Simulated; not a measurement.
# Relaxation around Zr on the In site in In₂O₃

Zr on the In site in In₂O₃, a crystal with space group R3̄c: charge state +1, in a supercell of 80 atoms. The atoms were relaxed with r²SCAN.

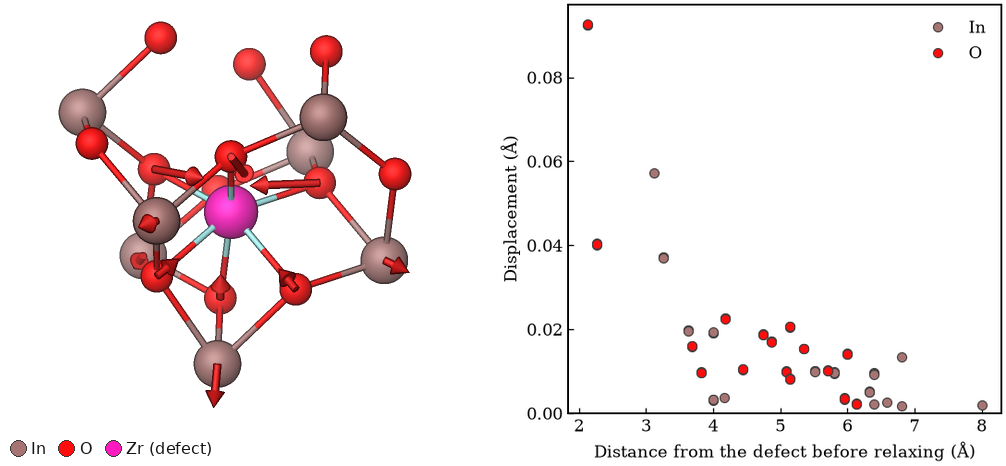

Left: the surroundings of the defect before relaxing, with arrows 16 times as long as the displacements. Right: how far each other atom moves.

The nearest neighbours of the Zr atom are six O. Their distance from it shrinks from 2.19 to 2.13 Å on average. The largest displacement of another atom is 0.09 Å; beyond 5.5 Å, half the shortest distance between a defect and its periodic image, no atom moves by more than 0.02 Å.

Measured cost: 4.3 min on 4 threads of Arm Neoverse V2, shared host (relaxation of atoms, r2SCAN, ZrIn31O48, 80 atoms, charge +1, k-mesh 1×1×1, cutoff 500 eV).
